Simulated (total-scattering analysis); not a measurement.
# The zinc-blende solid solution (Zn₀.₇₁,Cd₀.₂₉)S from 200 to 2060 K: peaks of G(r) and thermal motion

512 atoms of the zinc-blende solid solution (Zn₀.₇₁,Cd₀.₂₉)S were heated step by step at zero pressure. The method: classical molecular dynamics, Stillinger-Weber II-VI potential (Zhou et al., Phys. Rev. B 88, 085309 (2013)). On the left stands the X-ray G(r) at three temperatures, each an average over 5.2 ps, on the right the mean square displacement along one direction.

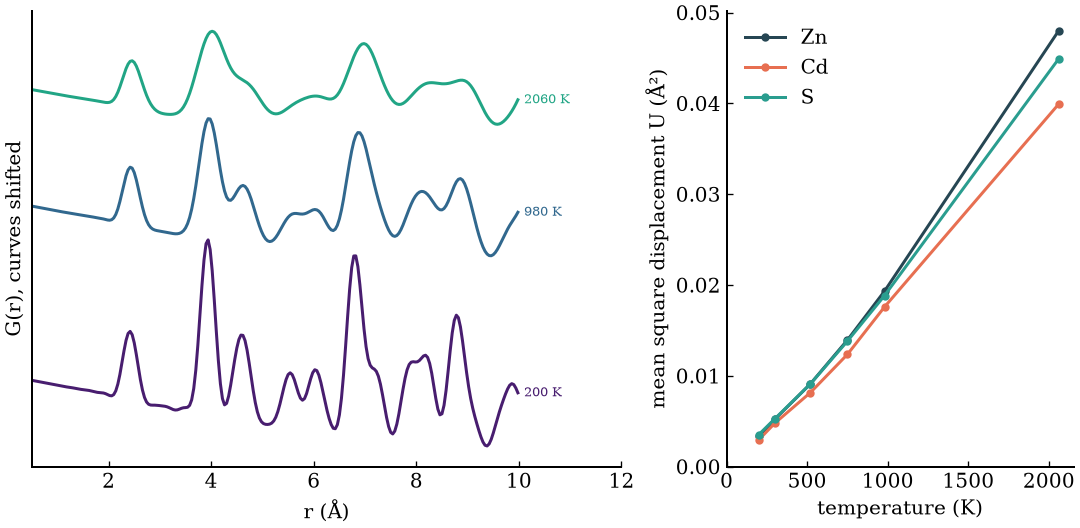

The peaks of G(r) are the distances between atoms; small ripples between them can come from the limited range of Q. Heating makes them wider and lower, since every atom swings further: U of S grows from 0.0035 Å² at 200 K to 0.045 Å² at 2060 K. Over that range T rises 10.3-fold and U between 12.7-fold (S) and 14.2-fold (Zn), more than in proportion, since the vibrations aren't quite harmonic. The motion is classical, so U goes to zero with the temperature; real atoms keep their zero-point motion. None of the runs shown melted in its few picoseconds. A small perfect crystal without a surface can be heated well beyond its melting point before it melts.

Values given without a source come from calculations.

Cost of the run (LAMMPS, dynamics of 29500 steps in all, Zn181Cd75S256, 512 atoms): 45 s of wall time on 1 thread of Arm Neoverse V2, shared host.
